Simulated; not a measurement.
## Single-point calculation of HfS

System: HfS (P-6m2, 2 atoms in the cell).
Method: DFT PBE, scalar-relativistic, plane waves, PAW, no spin polarisation.

The structure derives from a Materials Project entry. Figures and captions count atoms from 1; the log counts them from 0 in places.

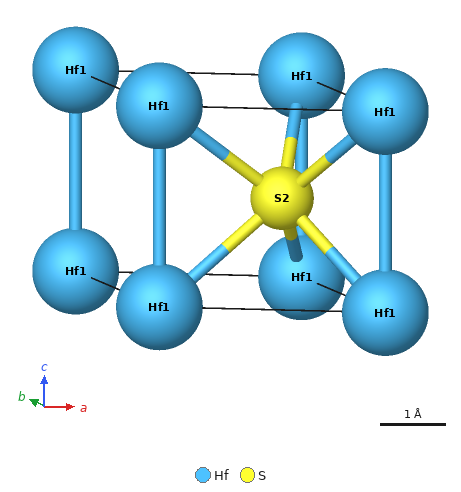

Figure 1. The structure as given in the input (ball-and-stick view of the cell of the calculation, seen slightly off an axis; atoms are numbered from 1 in the order of the input).

Key numbers

| quantity | value |
| --- | --- |
| outcome | converged |
| space group (tolerance 0.01 Å) | P-6m2 (187) |
| electrons treated | 32 |
| free energy | −16626.2201 eV |
| Fermi energy | 18.025 eV |
| gap on the k-point mesh | none (metallic) |
| pressure | 1.67 GPa |
| largest force (length of the vector) | under 0.001 eV/Å |
| hardware | 1 thread of Intel Xeon (Granite Rapids), 32 GiB of memory available, shared host |
| wall time | 8.6 s |
| peak memory | 0.49 GiB |

Remarks

Spin–orbit coupling is left out, which matters for Hf.

The input
```yaml
crystal:
  lattice:
    - [3.5566, 0.0, 0.0]
    - [-1.7783, 3.0801059511, 0.0]
    - [0.0, 0.0, 3.1757]
  atoms:
    - { symbol: Hf, position: [0.0, 0.0, 0.0] }
    - { symbol: S, position: [0.6666666667, 0.3333333333, 0.5] }
basis:
  ecutwfc: 420
kpoints:
  mp_grid: { grid: [15, 15, 14] }
hamiltonian:
  xc: pbe
scf:
  occupations: { method: gaussian, width: 0.15 }
output:
  forces: true
  stress: true
  eigenvalues: true
  write_density: true
  write_potential: true
  elf: true
  volumetric_format: npy
```

Launched with:
```bash
dft run input.yaml --threads 1 --pin off --max-ram 2048MiB --backend cpu --events-out ev --progress --plain --runs-dir out
```

What the program printed
```
Engine: dft, x86_64-unknown-linux-gnu
Pseudopotentials: kind: paw
Pseudopotential: Hf, paw, valence charge 26, recommended cutoff 420 eV (normal), Hf.paw
Pseudopotential: S, paw, valence charge 6, recommended cutoff 420 eV (normal), S.paw
Functional definition: PBE
  parameter kappa = 0.804
  parameter beta = 0.06672455060314922
  exchange = pbe_x(kappa = kappa, mu = beta*pi^2/3)
  correlation = pbe_c(beta = beta)
Crystal: 2 atoms, lattice volume = 34.789 Å³
Basis set: ecut = 420 eV, 653 PW (Γ), exchange–correlation on 48×48×48 points (8 copies of the dense FFT grid, shifted against one another)
Bands: 20, of which v1, the nominal top of the filled ones, is band 16 counted from 1 (15 counted from 0)
Symmetry: 12 space group operations
Space group: P-6m2 (ITA 187), of the structure as read, at distance tolerance 3.3e-5 Å
k-points: 216 of 3150 (time reversal used)
Non-local potential: Hf, projectors of the file, l = 0: 3, l = 1: 2, l = 2: 2, l = 3: 3
Non-local potential: S, projectors of the file, l = 0: 2, l = 1: 2, l = 2: 2
PAW form: soft (Blöchl's): semilocal exchange-correlation on the pseudo side does not see the compensation charge
PAW one-centre angular grid: Hf, 590 points (default); XC on 64 Gauss nodes
PAW one-centre angular grid: S, 110 points (default); XC on 64 Gauss nodes
Initial density: superposition of atomic densities (neutral atoms: chi_scale 0, normalization atom), corrected by the library's trained network
Initial wavefunctions: pseudopotential atomic-orbital guess
Functional: x = pbe(κ = 0.804, μ = 0.2195149727645171), c = pbe(β = 0.06672455060314922)
SCF iter   1: F=—  HF=-16626.222549 eV  |F-HF|=—  |Δ(HF+E_count)|=         —  Δρ=5.67e-3  dr2=1.40e-2  ethr=1.77e-3  ⟨swp⟩=5.0  Hψ=18537  notcnv=0
preconditioner: auto → none  [metal: Δε(μ)=0.018 eV  Ē_g=17.210 eV  σ=0.150 eV  W_gap=0.07  n_scr=8 (ndim 8)  ℏωp=34.5 eV  f_vac=0.000  D(μ)=0.26/eV (n_scr^D=0)  sad-step TF]
SCF iter   2: F=—  HF=-16626.220695 eV  |F-HF|=—  |Δ(HF+E_count)|=   1.85e-3  Δρ=3.49e-3  dr2=5.03e-3  ethr=4.38e-5  ⟨swp⟩=1.5  Hψ=6255  notcnv=0
SCF iter   3: F=—  HF=-16626.220640 eV  |F-HF|=—  |Δ(HF+E_count)|=   5.53e-5  Δρ=1.20e-3  dr2=6.98e-4  ethr=1.57e-5  ⟨swp⟩=2.1  Hψ=6841  notcnv=0
SCF iter   4: F=—  HF=-16626.220058 eV  |F-HF|=—  |Δ(HF+E_count)|=   5.82e-4  Δρ=2.40e-4  dr2=1.37e-5  ethr=2.18e-6  ⟨swp⟩=2.0  Hψ=7784  notcnv=0
SCF iter   5: F=—  HF=-16626.220068 eV  |F-HF|=—  |Δ(HF+E_count)|=   9.86e-6  Δρ=7.01e-5  dr2=1.67e-6  ethr=4.29e-8  ⟨swp⟩=2.0  Hψ=7051  notcnv=0
SCF iter   6: F=—  HF=-16626.220069 eV  |F-HF|=—  |Δ(HF+E_count)|=   2.47e-7  Δρ=2.07e-5  dr2=1.32e-7  ethr=5.21e-9  ⟨swp⟩=2.0  Hψ=7784  notcnv=0
SCF iter   7: F=-16626.220068 eV  HF=-16626.220068 eV  |F-HF|=6.66e-10  |Δ(HF+E_count)|=   6.84e-8  Δρ=3.36e-6  dr2=1.37e-9  ethr=3.13e-10  ⟨swp⟩=8.3  Hψ=28166  notcnv=0
the search or the solves at the SCF's close seem to have found levels that the self-consistency loop had missed (the run counts 1). By its estimate they hold under 1e-12 electrons; where the run keeps them, the occupations were computed again with them
SCF 1 converged in 7 iterations: F = -16626.220068 eV  dr2 = 1.37e-9
  greatest PAW one-centre occupation: 0.998 electrons in one spin orbital (limit 2), on the Hf atom at site 0 (counted from 0), in its partial waves of l = 0
```

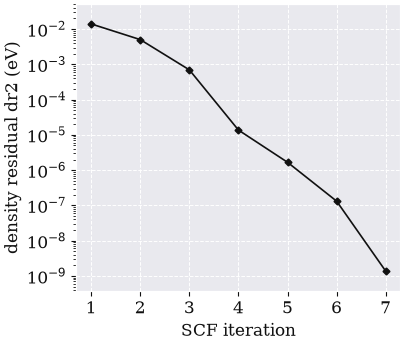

Figure 2. Convergence of the self-consistent field: density residual dr2 against the SCF iteration. The residual falls at every step.

```
SCF converged after 7 iterations
Free energy (F): -16626.220068 eV
Harris-Foulkes:  -16626.220068 eV  (|F-HF|=6.66e-10)
Internal energy: -16626.216948 eV  (E = F + TS)
E sigma→0 (E₀):  -16626.218508 eV
Entropy (-TS):   -0.003121 eV (-1.560 meV/atom)
Fermi energy:    18.025339 eV
--- Per-component energies (eV) ---
  E_band       = 25.864418
  E_kinetic    = 534.640045
  E_local      = -5746.291541  (includes V_loc(G=0)·N_el)
  E_nonlocal   = -1216.716289
  E_hartree    = 2695.176123
  E_xc         = -398.872242
  E_vxc        = -356.278829  (∫ρ·V_xc dr)
  E_paw        = -7527.135822  (= ΣΔE_a)
  E_vpaw       = 1420.157753  (= ΣTr[D̂ρ^β])
  E_aug_tail   = 0.000000  (compensation charges beyond the density's cutoff)
  E_ewald      = -4967.017221
  E_smearing   = -0.003121  (= −TS)
  E_closure    = -0.000000  (closes the sum)
  Σ components = -16626.220068   (vs F -16626.220068, Δ=0.00e0)
--- Forces (eV/Å), atoms counted from 1 ---
  atom   1  Hf     0.00000000    -0.00000000     0.00000000
  atom   2  S      0.00000000    -0.00000000     0.00000000
  max |Σ_I F_I| component: 7.40e-17 eV/Å
--- Stress (GPa, compression-positive) ---
       -5.660544      -0.000000       0.000000
        0.000000      -5.660544       0.000000
        0.000000       0.000000      16.316284
  P = ⅓ Tr σ = 1.6651 GPa (16.651 kbar)
--- Band table (eV; the first three rows and the last of 216) ---
  k-point 0: bands = ["-44.4316", "-13.0459", "-13.0459", "-13.0123", "1.8886", "5.5965", "5.5965", "5.6003", "5.6003", "5.6255", "5.6351", "5.6538", "13.3623", "13.3623", "15.3613", "15.4023", "19.0797", "20.9814", "20.9814", "21.3269"]
  k-point 1: bands = ["-44.4305", "-13.0434", "-13.0434", "-13.0386", "1.9614", "5.5962", "5.5962", "5.6010", "5.6010", "5.6220", "5.6360", "5.6538", "13.3968", "13.3968", "14.4567", "16.1504", "19.3029", "20.1340", "20.1340", "22.1286"]
  k-point 2: bands = ["-44.4276", "-13.1115", "-13.0362", "-13.0362", "2.1722", "5.5933", "5.5933", "5.6053", "5.6053", "5.6138", "5.6372", "5.6539", "13.3825", "13.4934", "13.4934", "16.9223", "19.2489", "19.2489", "19.8219", "22.6157"]
  k-point 215: bands = ["-44.4005", "-13.4372", "-13.1623", "-13.1331", "3.6759", "5.5951", "5.6018", "5.6252", "5.6267", "5.6277", "5.6424", "5.6936", "10.9547", "11.2715", "13.3485", "18.1659", "19.9696", "21.3981", "23.2287", "23.6474"]
```

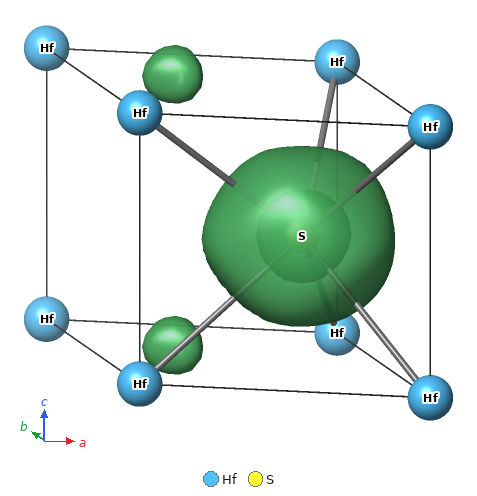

Figure 3. Isosurface of the ELF at 0.7 (green), seen slightly off an axis. Core shells and regions of very low density are left out. Sticks mark near contacts. The outline is the cell set on symmetry axes. Values along the shortest contacts: Hf–S (2.65 Å): the ELF is about 0.30 at the midpoint; no shared pair; the contact is polar. Core electrons are frozen (PAW), so the fields are smoothed inside the atomic spheres.

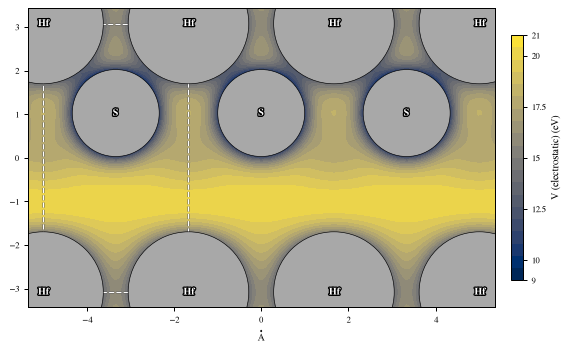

Figure 4. Electrostatic potential (local pseudopotential plus Hartree) felt by an electron on the (110) plane of the conventional cell. Grey discs, where drawn, cover atomic cores. The plane passes through Hf and S nuclei. Outside the cores the potential energy rises away from the atoms and is highest about 2.2 Å from the nearest atoms; outside the discs it spans about 10 eV, and its zero is arbitrary.
